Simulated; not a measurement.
# Neighbours in Sr₂FeO₃F, shell by shell

Sr₂FeO₃F (space group P4/nmm, No. 129), a = 3.782 Å and c = 13.022 Å. This is the relaxed structure, by PBEsol with D3(BJ) dispersion.

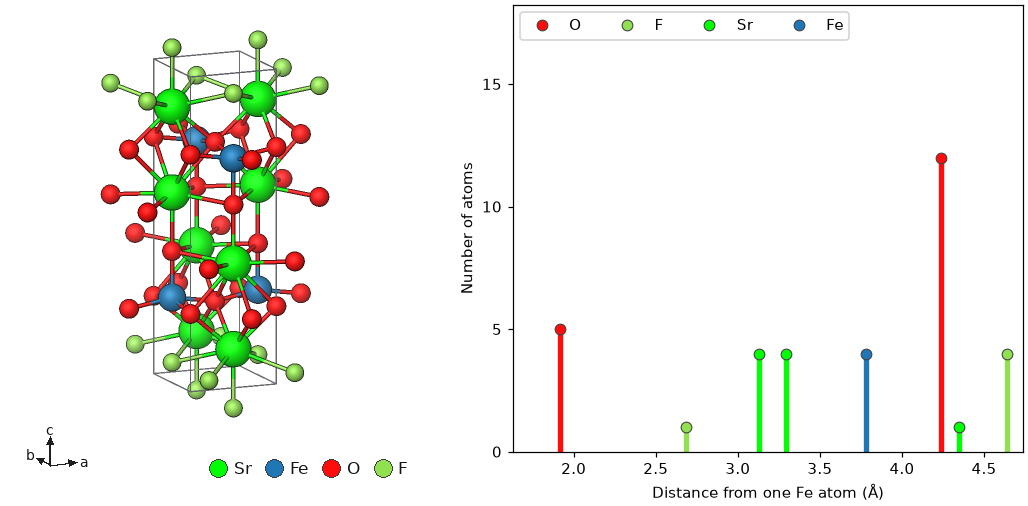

Counting outward from one Fe, the atoms come in shells: 5 O at 1.92 Å, 1 F at 2.68 Å, 4 Sr at 3.13 Å and 4 Sr at 3.29 Å. These are the distances at which a pair distribution function of the crystal peaks. The nearest other Fe atoms lie 3.78 Å away, 1.97 times as far as the first shell.

| distance (Å) | element | atoms |
| --- | --- | --- |
| 1.916 | O | 5 |
| 2.684 | F | 1 |
| 3.131 | Sr | 4 |
| 3.294 | Sr | 4 |
| 3.782 | Fe | 4 |
| 4.240 | O | 12 |
| 4.346 | Sr | 1 |
| 4.637 | F | 4 |

The relaxed cell's volume is 5.3 % smaller than the measured one.

Cost of the run (cell relaxation, PBEsol-D3(BJ), spin-polarised, Sr2FeO3F, 14 atoms, k-mesh 7×7×2, cutoff 420 eV): 3.1 min of wall time on 4 threads of Arm Neoverse V1, shared host.
